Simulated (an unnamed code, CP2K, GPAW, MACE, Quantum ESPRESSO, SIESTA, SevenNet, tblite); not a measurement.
## Liquid K2CO3 at 1100 K (108 atoms): runs against a plane-wave reference

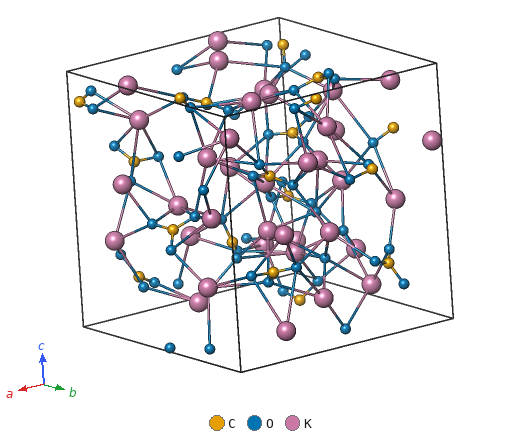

The cell (carbon orange, oxygen blue, potassium pink). Bonds to atoms that aren't drawn are left out. Some periodic images of atoms are drawn too.

Density of this cell: 1.93 g/cm³. The cell holds 108 atoms: 18 C, 54 O and 36 K. Cell: a = 12.892 Å, b = 12.892 Å, c = 12.892 Å, α = 90.0°, β = 90.0°, γ = 90.0°. 36 K+, 18 CO3 2- placed at random, at 1.93 g/cm³; overlaps pushed apart, then 10 ps at 1500 K with harmonic planar carbonate ions with charges +1 on C and -1 on O; Joung-Cheatham ions (J. Phys. Chem. B 112, 9020 (2008)); charges of ions scaled by 0.8. Snapshot after 20 ps at 1100 K and fixed volume. The starting density is a measured one. Then every atom was moved at random, 0.03 Å r.m.s. a Cartesian component.

Geometry: as built.

The reference, a calculation:

* method: Kohn-Sham DFT, PBE, SSSP efficiency 1.3.0 pseudopotentials, plane waves (Quantum ESPRESSO 7.5); sssp-pbe-1.3.0-efficiency, cutoffs 60/480 Ry, Γ point
* r.m.s. force component: 3.018 eV/Å
* longest force: 14.88 eV/Å
* pressure: 6.856 GPa
* gap (highest filled to lowest empty level): 0.9407 eV
* time: 29 min on 1 thread of Arm Neoverse V1, shared host
* CPU time: 29 min

Runs, in no order:
A. GPAW PBE, LCAO sz(dzp), h 0.18 Å: Kohn-Sham DFT, PBE, PAW, atomic orbitals (sz(dzp))
B. GPAW PBE, LCAO dzp, h 0.18 Å, other mixer settings: Kohn-Sham DFT, PBE, PAW, atomic orbitals (dzp)
C. CP2K PBE, DZVP-UZH, 210/50 Ry, OT DIIS: Kohn-Sham DFT, PBE, GTH-PBE pseudopotentials, Gaussian and plane waves, DZVP-MOLOPT (UZH set), orbital transformation
D. SevenNet l3i5 potential: machine-learned interatomic potential SevenNet l3i5, trained on PBE(+U) plane-wave data
E. tblite GFN1-xTB: GFN1-xTB tight binding, diagonalisation

Q: Order them from the smallest to the largest r.m.s. force difference.

D, C, B, E, A.

| run | Δ force, r.m.s. (meV/Å) | share of r.m.s. force (%) |
| --- | --- | --- |
| D. SevenNet l3i5 potential | 150 | 4.96 |
| C. CP2K PBE, DZVP-UZH, 210/50 Ry, OT DIIS | 323 | 10.7 |
| B. GPAW PBE, LCAO dzp, h 0.18 Å, other mixer settings | 536 | 17.8 |
| E. tblite GFN1-xTB | 1225 | 40.6 |
| A. GPAW PBE, LCAO sz(dzp), h 0.18 Å | 3392 | 112 |

Periodic xTB results under one method name differ between programs and library versions. Machine-learned potentials mimic data converged in k, so the reference's own k-point error enters their differences. The network of bonds at the start is that of the classical potential that made the cell, and needn't be the one that DFT or experiment would give. The electronic-structure runs sample only Γ, in a cell whose shortest periodic width is 13 Å.

[Hosts, paths, dates, database ids (printed as entryN), source tags and the programs' standing remarks are cut or masked in the printed files.]
